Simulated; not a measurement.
# Where the states of CaHCl trilayer lie

CaHCl trilayer, with a = 3.851 Å in the plane. Calculated with the LDA functional (a plane-wave cutoff of 420 eV and 8 × 8 × 1 k-points). The curves are smoothed (Gaussian, σ = 0.1 eV). Zero is the top of the valence band. Much of the empty weight without a curve is what the projection leaves unassigned; part of that should be Ca 3d, which it lacks.

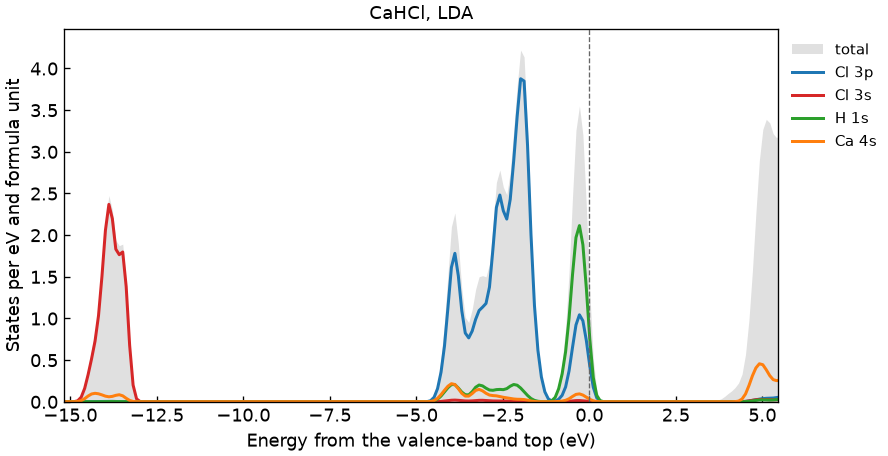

**What are the highest filled states made of?** Mainly H 1s (61 %) with Cl 3p (28 %), counted over the uppermost 1 eV.

**Where in the plot is the highest peak of filled states, and what makes it?** Near −2.0 eV; nearly all Cl 3p (92 %).

**Which shell gives the states between −14.6 and −13.3 eV, and how many electrons per formula unit do they hold?** Almost purely Cl 3s (93 %); 2 electrons.

LDA as a rule gives too small a gap.

Cost of the run (SCF, states at listed k-points, fields at the nuclei and DOS, LDA, CaHCl, 18 atoms, k-mesh 8×8×1, cutoff 420 eV): 34 s of wall time on 4 threads of Intel Xeon Platinum 8488C (Sapphire Rapids), shared host.
